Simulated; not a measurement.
# PH− (doublet): one geometry, many settings

Aim: run PH− (doublet) at one geometry under a spread of methods and options, and see what each costs and gives.

Program: an electronic-structure code, Gaussian basis. Level of theory: the settings change from run to run. These are calculated values, not measurements.

13 further runs of the same task are left out: 8 that didn't finish, 5 set aside as unsound or not needed. Runs told in other sessions of the task aren't counted.

## (1) What is computed

The geometry is a PBE0/def2-TZVPD stationary point (not a proven minimum) of the parent state, kept for this charge and spin.

2 atoms, charge -1, spin multiplicity 2.

Atoms are counted from 1 here; the program's logs count them from 0.

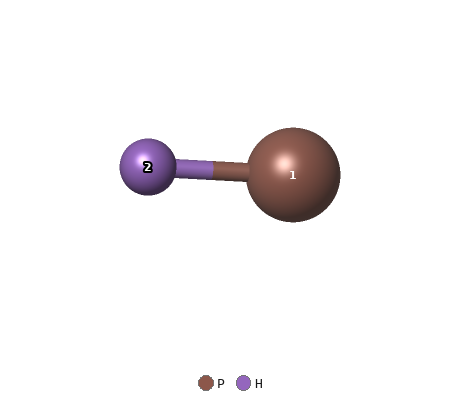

The geometry (phosphorus brown, hydrogen purple); atoms are numbered from 1 in the order of the file.

Coordinates:

```xyz
2

P     0.0000    0.0000    0.0000
H     0.0000    0.0000    1.5586
```

## (2) CASCI(5,6)/6-31G

File in.yaml:

```yaml
crystal:
  periodic: [false, false, false]
  atoms:
    - {symbol: P, position_ang: [0.000000, 0.000000, 0.000000]}
    - {symbol: H, position_ang: [0.000000, 0.000000, 1.558600]}
basis:
  gaussian: {orbitals: 6-31G}
total_charge: -1
magnetization: {spin_polarized: false, initial_magnetization: 1}
correlation: {active_space: {window: {electrons: 5, orbitals: 6}, fixed_orbitals: true}}
```

Run with:

```
$ dft run in.yaml --threads 1 --pin off --events-out ev --progress --plain --max-ram 2393MiB
```

Output:

```text
Functional definition: HF
  name "HF"
  cite "Fock, Z. Phys. 61, 126 (1930) doi:10.1007/BF01340294"
  parent pbe
  exchange = exact_x
  correlation = 0
172 factors; integrals over basis functions are off by at most 2.8e-4 eV
mean field evaluation 1: about -9284.7325 eV, gradient 8.0e0 eV
mean field evaluation 2: about -9284.7345 eV, gradient 8.0e0 eV
mean field evaluation 4: about -9285.1273 eV, gradient 4.4e-1 eV
mean field evaluation 8: about -9285.1289 eV, gradient 2.5e-6 eV
mean field evaluation 16: about -9285.1289 eV, gradient 1.1e-4 eV
mean field -9285.12892993 eV, -341.2221944884 hartree, gradient 1.4e-6 eV, S^2 0.750000; 2 other end points of the search recorded, 0 dependent functions left out
reference -9285.12892993 eV, -341.2221944884 hartree; 9, 8 occupied and 6, 7 virtual orbitals, 172 factors
state -9285.50720629 eV, -341.2360958884 hartree
Total energy: -9285.50720629 eV, -341.2360958884 hartree
```

Wall time 0.09 s (1 thread of Arm Neoverse V1, shared host).

From the report: 74 determinants; active occupations 2.00, 1.97, 1.00, 0.03, 0.00, 0.00.

## (3) NEVPT4(SD)(1,3)/aug-cc-pVDZ

File in.yaml:

```yaml
crystal:
  periodic: [false, false, false]
  atoms:
    - {symbol: P, position_ang: [0.000000, 0.000000, 0.000000]}
    - {symbol: H, position_ang: [0.000000, 0.000000, 1.558600]}
basis:
  gaussian: {orbitals: aug-cc-pVDZ}
total_charge: -1
magnetization: {spin_polarized: false, initial_magnetization: 1}
correlation: {method: fic_nevpt4_sd, electrons: valence, active_space: {window: {electrons: 1, orbitals: 3}, states: [{multiplicity: 2, weights: [1, 1, 1]}], root: 0}}
accuracy: high
scf: {lower_state_search: light}
```

Launched as before.

Output (excerpt; [...] marks lines left out):

```text
Functional definition: HF
  name "HF"
  cite "Fock, Z. Phys. 61, 126 (1930) doi:10.1007/BF01340294"
  parent pbe
[...]
610 factors; integrals over basis functions are off by at most 3.8e-9 eV
[...]
mean field -9286.51549186 eV, -341.2731496994 hartree, gradient 2.8e-8 eV, S^2 0.750000; 2 other end points of the search recorded, 0 dependent functions left out
reference -9286.51549186 eV, -341.2731496994 hartree; 9, 8 occupied and 27, 28 virtual orbitals, 610 factors
state -9286.17379423 eV, -341.2605925434 hartree
state -9283.54322429 eV, -341.1639208810 hartree
state -9282.07310242 eV, -341.1098948988 hartree
state -9286.17379423 eV, -341.2605925434 hartree; corrected -9290.61743144 eV, -341.4238931987 hartree
state -9283.54322429 eV, -341.1639208810 hartree; corrected -9287.46051649 eV, -341.3078787143 hartree
state -9282.07310242 eV, -341.1098948988 hartree; corrected -9285.95367955 eV, -341.2525034780 hartree
Total energy: -9290.61743144 eV, -341.4238931987 hartree
```

Wall time 1.1 s (1 thread of Arm Neoverse V1, shared host).

From the report: 1 determinant; active occupations (of the averaged states) 0.33, 0.33, 0.33.

## (4) BCCD on UHF/def2-SVPD

File in.yaml:

```yaml
crystal:
  periodic: [false, false, false]
  atoms:
    - {symbol: P, position_ang: [0.000000, 0.000000, 0.000000]}
    - {symbol: H, position_ang: [0.000000, 0.000000, 1.558600]}
basis:
  gaussian: {orbitals: def2-SVPD}
total_charge: -1
magnetization: {spin_polarized: true, initial_magnetization: 1}
correlation: {method: bccd, electrons: all}
```

The command is unchanged.

Output (excerpt; [...] marks lines left out):

```text
Functional definition: HF
  name "HF"
  cite "Fock, Z. Phys. 61, 126 (1930) doi:10.1007/BF01340294"
  parent pbe
[...]
296 factors; integrals over basis functions are off by at most 1.3e-3 eV
[...]
mean field -9282.98065896 eV, -341.1432469866 hartree, gradient 7.9e-6 eV, S^2 0.765218; 4 other end points of the search recorded, 0 dependent functions left out
determinant -9282.98065896 eV, -341.1432469866 hartree, with singles and doubles -9286.95706593 eV, -341.2893772475 hartree
determinant -9280.55557306 eV, -341.0541267235 hartree, with singles and doubles -9284.31066975 eV, -341.1921239816 hartree
determinant -9280.33634728 eV, -341.0460703246 hartree, with singles and doubles -9284.05366096 eV, -341.1826790828 hartree
reference -9282.98065896 eV, -341.1432469866 hartree; 9, 8 occupied and 23, 24 virtual orbitals, 296 factors
second order -3.34518641 eV of doubles, -0.00000000 eV of singles
cycle   1  -3.97160317 eV  change    4.8e-3 eV  update   2.4e-3
[...]
cycle   7  -3.97086620 eV  change    2.3e-6 eV  update   8.9e-6
Total energy: -9286.95152516 eV, -341.2891736278 hartree
```

Wall time 1.4 s (1 thread of Arm Neoverse V1, shared host).

From the report: ⟨S²⟩ of the determinant 0.765 (pure doublet: 0.75); correlation -3.9709 eV; largest double amplitude 0.05.

## (5) CCSD on ROHF/def2-mTZVP

File in.yaml:

```yaml
crystal:
  periodic: [false, false, false]
  atoms:
    - {symbol: P, position_ang: [0.000000, 0.000000, 0.000000]}
    - {symbol: H, position_ang: [0.000000, 0.000000, 1.558600]}
basis:
  gaussian: {orbitals: def2-mTZVP}
total_charge: -1
magnetization: {spin_polarized: false, initial_magnetization: 1}
correlation: {method: ccsd, electrons: outside_noble_gas, diis_vectors: 4}
scf: {lower_state_search: light}
```

The command is unchanged.

Output (excerpt; [...] marks lines left out):

```text
Functional definition: HF
  name "HF"
  cite "Fock, Z. Phys. 61, 126 (1930) doi:10.1007/BF01340294"
  parent pbe
[...]
210 factors; integrals over basis functions are off by at most 7.8e-4 eV
[...]
mean field -9286.13812004 eV, -341.2592815408 hartree, gradient 3.7e-6 eV, S^2 0.750000; 2 other end points of the search recorded, 0 dependent functions left out
5 core orbitals not correlated: weight in the atoms' cores, before any rotation towards them, 1.000 or more for the frozen orbitals, at most 0.000 for the correlated occupied ones
reference -9286.13812004 eV, -341.2592815408 hartree; 4, 3 occupied and 16, 17 virtual orbitals, 210 factors
second order -2.43454490 eV of doubles, -0.04963286 eV of singles
cycle   1  -2.88082223 eV  change   -4.0e-1 eV  update   5.2e-2
[...]
cycle  10  -3.04398482 eV  change    2.7e-6 eV  update   4.1e-6
Total energy: -9289.18210486 eV, -341.3711459198 hartree
```

Wall time 0.3 s (1 thread of Arm Neoverse V1, shared host).

From the report: correlation -3.0440 eV; T1 0.015; largest double amplitude 0.07.

## (6) CASSCF(7,4)/def2-SVP

File in.yaml:

```yaml
crystal:
  periodic: [false, false, false]
  atoms:
    - {symbol: P, position_ang: [0.000000, 0.000000, 0.000000]}
    - {symbol: H, position_ang: [0.000000, 0.000000, 1.558600]}
basis:
  gaussian: {orbitals: def2-SVP}
total_charge: -1
magnetization: {spin_polarized: false, initial_magnetization: 1}
correlation: {active_space: {window: {electrons: 7, orbitals: 4}}}
```

Launched as before.

Output:

```text
Functional definition: HF
  name "HF"
  cite "Fock, Z. Phys. 61, 126 (1930) doi:10.1007/BF01340294"
  parent pbe
  exchange = exact_x
  correlation = 0
211 factors; integrals over basis functions are off by at most 1.8e-3 eV
mean field evaluation 1: about -9282.3160 eV, gradient 8.3e0 eV
mean field evaluation 2: about -9282.3181 eV, gradient 8.3e0 eV
mean field evaluation 4: about -9282.6655 eV, gradient 5.7e-1 eV
mean field evaluation 8: about -9282.6677 eV, gradient 6.0e-5 eV
mean field evaluation 16: about -9282.6677 eV, gradient 6.4e-7 eV
mean field -9282.66767385 eV, -341.1317449960 hartree, gradient 1.8e-6 eV, S^2 0.750000; 2 other end points of the search recorded, 0 dependent functions left out
reference -9282.66767385 eV, -341.1317449960 hartree; 9, 8 occupied and 14, 15 virtual orbitals, 211 factors
state -9282.66767385 eV, -341.1317449960 hartree
Total energy: -9282.66767385 eV, -341.1317449960 hartree
```

Run time: 0.15 s. Hardware: 1 thread of Arm Neoverse V1, shared host.

From the report: 4 determinants; active occupations 2.00, 2.00, 2.00, 1.00. With so small a space the active step adds no correlation: the energy is the mean field's.

## (7) BCCD/def2-SVPD

File in.yaml:

```yaml
crystal:
  periodic: [false, false, false]
  atoms:
    - {symbol: P, position_ang: [0.000000, 0.000000, 0.000000]}
    - {symbol: H, position_ang: [0.000000, 0.000000, 1.558600]}
basis:
  gaussian: {orbitals: def2-SVPD}
total_charge: -1
magnetization: {spin_polarized: false, initial_magnetization: 1}
hamiltonian: {xc: {name: PBE0}}
correlation: {method: bccd, electrons: outside_noble_gas}
accuracy: high
```

The command is unchanged.

Output (excerpt; [...] marks lines left out):

```text
Functional definition: PBE0
  name "PBE0"
  cite "Adamo & Barone, J. Chem. Phys. 110, 6158 (1999) doi:10.1063/1.478522"
  cite "Perdew, Burke & Ernzerhof, Phys. Rev. Lett. 77, 3865 (1996) doi:10.1103/PhysRevLett.77.3865"
  parent pbe
[...]
493 factors; integrals over basis functions are off by at most 3.6e-9 eV
[...]
mean field -9296.64192123 eV, -341.6452891151 hartree, gradient 8.6e-8 eV, S^2 0.750000; 0 other end points of the search recorded, 0 dependent functions left out
[...]
5 core orbitals not correlated: weight in the atoms' cores, before any rotation towards them, 1.000 or more for the frozen orbitals, at most 0.000 for the correlated occupied ones
reference -9282.75545744 eV, -341.1349709834 hartree; 4, 3 occupied and 23, 24 virtual orbitals, 493 factors
second order -3.24310806 eV of doubles, -0.12061320 eV of singles
cycle   1  -3.77709669 eV  change   -4.1e-1 eV  update   5.1e-2
[...]
cycle  22  -3.92110559 eV  change   8.1e-11 eV  update  5.2e-10
Total energy: -9286.67656303 eV, -341.2790689560 hartree
```

Run time: 2.2 s. Hardware: 1 thread of Arm Neoverse V1, shared host.

From the report: correlation -3.9211 eV; largest double amplitude 0.05.

## (8) CCSD on UHF/def2-mTZVP

File in.yaml:

```yaml
crystal:
  periodic: [false, false, false]
  atoms:
    - {symbol: P, position_ang: [0.000000, 0.000000, 0.000000]}
    - {symbol: H, position_ang: [0.000000, 0.000000, 1.558600]}
basis:
  gaussian: {orbitals: def2-mTZVP}
total_charge: -1
magnetization: {spin_polarized: true, initial_magnetization: 1}
correlation: {method: ccsd, electrons: outside_noble_gas}
```

The command is unchanged.

Output (excerpt; [...] marks lines left out):

```text
Functional definition: HF
  name "HF"
  cite "Fock, Z. Phys. 61, 126 (1930) doi:10.1007/BF01340294"
  parent pbe
[...]
210 factors; integrals over basis functions are off by at most 7.8e-4 eV
[...]
mean field -9286.21813073 eV, -341.2622218797 hartree, gradient 2.1e-6 eV, S^2 0.757665; 4 other end points of the search recorded, 0 dependent functions left out
determinant -9286.21813073 eV, -341.2622218797 hartree, with singles and doubles -9289.18364216 eV, -341.3712024144 hartree
determinant -9283.05925278 eV, -341.1461352560 hartree, with singles and doubles -9285.87147413 eV, -341.2494824844 hartree
determinant -9282.88726499 eV, -341.1398148214 hartree, with singles and doubles -9285.71802091 eV, -341.2438431825 hartree
5 core orbitals not correlated: weight in the atoms' cores, before any rotation towards them, 1.000 or more for the frozen orbitals, at most 0.000 for the correlated occupied ones
reference -9286.21813073 eV, -341.2622218797 hartree; 4, 3 occupied and 16, 17 virtual orbitals, 210 factors
second order -2.40095929 eV of doubles, -0.00000000 eV of singles
cycle   1  -2.96553043 eV  change   -1.9e-5 eV  update   1.6e-4
[...]
cycle   4  -2.96553891 eV  change   -7.5e-7 eV  update   7.6e-6
Total energy: -9289.18366964 eV, -341.3712034245 hartree
```

It took 0.45 s on 1 thread of Arm Neoverse V1, shared host.

From the report: ⟨S²⟩ of the determinant 0.758 (pure doublet: 0.75); correlation -2.9655 eV; T1 0.011; largest double amplitude 0.07.

## (9) NEVPT4(SD)(1,8)/cc-pVDZ

File in.yaml:

```yaml
crystal:
  periodic: [false, false, false]
  atoms:
    - {symbol: P, position_ang: [0.000000, 0.000000, 0.000000]}
    - {symbol: H, position_ang: [0.000000, 0.000000, 1.558600]}
basis:
  gaussian: {orbitals: cc-pVDZ}
total_charge: -1
magnetization: {spin_polarized: false, initial_magnetization: 1}
correlation: {method: fic_nevpt4_sd, electrons: outside_noble_gas, active_space: {window: {electrons: 1, orbitals: 8}, states: [{multiplicity: 2, weights: [0.5, 0.5]}], root: 0}}
```

Same command.

Output (excerpt; [...] marks lines left out):

```text
Functional definition: HF
  name "HF"
  cite "Fock, Z. Phys. 61, 126 (1930) doi:10.1007/BF01340294"
  parent pbe
[...]
399 factors; integrals over basis functions are off by at most 1.4e-7 eV
[...]
mean field -9285.83657739 eV, -341.2482000528 hartree, gradient 2.0e-6 eV, S^2 0.750000; 2 other end points of the search recorded, 0 dependent functions left out
reference -9285.83657739 eV, -341.2482000528 hartree; 9, 8 occupied and 14, 15 virtual orbitals, 399 factors
state -9285.78032904 eV, -341.2461329642 hartree
state -9280.76105762 eV, -341.0616781419 hartree
state -9285.78032904 eV, -341.2461329642 hartree; corrected -9289.34529541 eV, -341.3771430619 hartree
state -9280.76105762 eV, -341.0616781419 hartree; corrected -9284.44708117 eV, -341.1971370087 hartree
WARN: 6 active orbitals are nearly empty or full. The corrections depend on them more than the energy does, and are more stable in an active space without them
Total energy: -9289.34529541 eV, -341.3771430619 hartree
```

It took 1.4 s on 1 thread of Arm Neoverse V1, shared host.

From the report: 3 determinants; active occupations (of the averaged states) 0.50, 0.50, 0.00, 0.00, 0.00, 0.00, 0.00, 0.00. The report marks this result as in doubt.

## (10) BCCD on ROHF/aug-cc-pVDZ

File in.yaml:

```yaml
crystal:
  periodic: [false, false, false]
  atoms:
    - {symbol: P, position_ang: [0.000000, 0.000000, 0.000000]}
    - {symbol: H, position_ang: [0.000000, 0.000000, 1.558600]}
basis:
  gaussian: {orbitals: aug-cc-pVDZ}
total_charge: -1
magnetization: {spin_polarized: false, initial_magnetization: 1}
correlation: {method: bccd, electrons: outside_noble_gas}
output: {forces: true}
```

The command is unchanged.

Output (excerpt; [...] marks lines left out):

```text
Functional definition: HF
  name "HF"
  cite "Fock, Z. Phys. 61, 126 (1930) doi:10.1007/BF01340294"
  parent pbe
[...]
365 factors; integrals over basis functions are off by at most 1.1e-3 eV
[...]
mean field -9286.51548854 eV, -341.2731495776 hartree, gradient 2.4e-6 eV, S^2 0.750000; 3 other end points of the search recorded, 0 dependent functions left out
[...]
determinant -9286.51548854 eV, -341.2731495776 hartree, with singles and doubles -9290.48630563 eV, -341.4190744139 hartree
determinant -9283.65024273 eV, -341.1678537362 hartree, with singles and doubles -9287.48323967 eV, -341.3087137756 hartree
5 core orbitals not correlated: weight in the atoms' cores, before any rotation towards them, 1.000 or more for the frozen orbitals, at most 0.000 for the correlated occupied ones
reference -9286.51548854 eV, -341.2731495776 hartree; 4, 3 occupied and 27, 28 virtual orbitals, 365 factors
second order -3.29475734 eV of doubles, -0.06478219 eV of singles
cycle   1  -3.97006489 eV  change    7.5e-4 eV  update   3.1e-3
[...]
cycle  10  -3.96951995 eV  change    4.1e-7 eV  update   8.5e-7
[...]
Total energy: -9290.48500849 eV, -341.4190267452 hartree
Atom 0 at     0.000000     0.000000     0.000000 Å, force    -0.000000    -0.000000     1.445669 eV/Å
Atom 1 at     0.000000     0.000000     1.558600 Å, force     0.000000    -0.000000    -1.445669 eV/Å
Dipole moment:     0.000000    -0.000000     0.019445 e Å
```

It took 1.8 s on 1 thread of Arm Neoverse V1, shared host.

From the report: correlation -3.9695 eV; largest double amplitude 0.08.

## (11) All runs side by side

Where basis and cores are those of an earlier UCCSDT(Q)/aug-cc-pVDZ run (-9290.6606 eV), and the records show the same count of frozen orbitals and kind of state, the miss against it is given; a blank cell means that this couldn't be shown. † marks a result that the program doubts.

```
                                                  level         correlated  functions  energy (eV)  from UCCSDT(Q) (meV)    time
                                       CASCI(5,6)/6-31G                            15   -9285.5072                        0.09 s
NEVPT4(SD)(1,3)/aug-cc-pVDZ (lowest root of an average)            valence         36   -9290.6174                         1.1 s
                                  BCCD on UHF/def2-SVPD                all         32   -9286.9515                         1.4 s
                                CCSD on ROHF/def2-mTZVP  outside noble gas         25   -9289.1821                         0.3 s
                                   CASSCF(7,4)/def2-SVP                            23   -9282.6677                        0.15 s
                      BCCD/def2-SVPD (on PBE0 orbitals)  outside noble gas         32   -9286.6766                         2.2 s
                                 CCSD on UHF/def2-mTZVP  outside noble gas         25   -9289.1837                        0.45 s
  NEVPT4(SD)(1,8)/cc-pVDZ (lowest root of an average) †  outside noble gas         23   -9289.3453                         1.4 s
                               BCCD on ROHF/aug-cc-pVDZ  outside noble gas         36   -9290.4850                 175.6   1.8 s
```

## (12) Outcome

| quantity | value |
| --- | --- |
| runs | 9 |
| quickest | CASCI(5,6)/6-31G, 0.09 s |
| slowest | BCCD/def2-SVPD (on PBE0 orbitals), 2.2 s |

**Reading.** Total energies in different bases, with other cores or another treatment of relativity can't be set against each other. BCCD/def2-SVPD (on PBE0 orbitals) took 24 times as long as CASCI(5,6)/6-31G; the jobs differ in more than the method.
